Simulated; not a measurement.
# How far exchange reaches in CrOCl

CrOCl in the orthorhombic space group Pmmn, with a = 3.190 Å, b = 3.867 Å and c = 7.952 Å. The couplings belong to the ferromagnetic state, computed with PBE+U (a plane-wave cutoff of 420 eV and 10 × 8 × 4 k-points), with U = 3.5 eV on Cr d; the moments are 2.49 μB on Cr, counted near the atoms alone. They come from small turns of the moments, whose directions were held while everything else could respond. J is defined by E = −Σ J(ij) e(i)·e(j), with unit vectors along the moments and each pair counted twice, so positive values favour parallel moments.

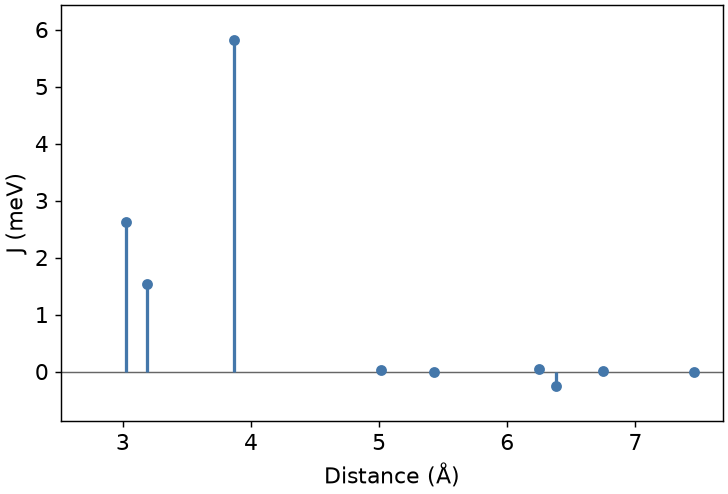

The couplings that matter, and how the neighbours point in this state:

| distance (Å) | parallel neighbours | antiparallel neighbours | J (meV) |
| --- | --- | --- | --- |
| 3.02 | 4 | 0 | 2.63 |
| 3.19 | 2 | 0 | 1.54 |
| 3.87 | 2 | 0 | 5.82 |
| 6.38 | 2 | 0 | −0.25 |

## Exercises

1. What is the strongest coupling?
2. Add up the couplings of one atom, with a plus sign for parallel and a minus sign for antiparallel neighbours. Which ordering temperature does mean-field theory give?

## Answers

1. The strongest coupling, 5.82 meV, joins Cr–Cr pairs 3.87 Å apart (2 neighbours) and favours parallel moments.
2. The sum is 24.7 meV. Mean-field theory for classical spins gives T = 2 × 24.7 meV / (3 k_B) = 191 K. But these couplings join the atoms only into layers, and an isotropic model of layers alone has no transition above 0 K; weak couplings between them and anisotropy decide the real one.

As a check, the couplings were set against total energies of other collinear orders: the costliest of the four lies 34.4 meV a magnetic atom above this state in self-consistent runs, and 40.1 meV by the couplings. Real samples order antiferromagnetically below about 13.7 K (PMC9009105), which this calculation doesn't give. The cell is a computed one from the Materials Project, not a measured one.

Wall times of the underlying runs (PBE+U, spin-polarised, CrClO, cutoff 420 eV), all on 4 threads of Arm Neoverse V2, shared host:

| run | atoms | k-mesh | wall time |
| --- | --- | --- | --- |
| SCF | 6 | 10×8×4 | 22 s |
| SCF | 12 | 5×8×4 | 36 s |
| SCF | 12 | 10×4×4 | 17 s |
| SCF | 12 | 6×8×4 | 56 s |
| SCF, exchange couplings and bands, from a saved state | 6 | 10×8×4 | 8.7 min |

Each time is that of one step. Some steps read the files of earlier runs, which need not all be listed here.
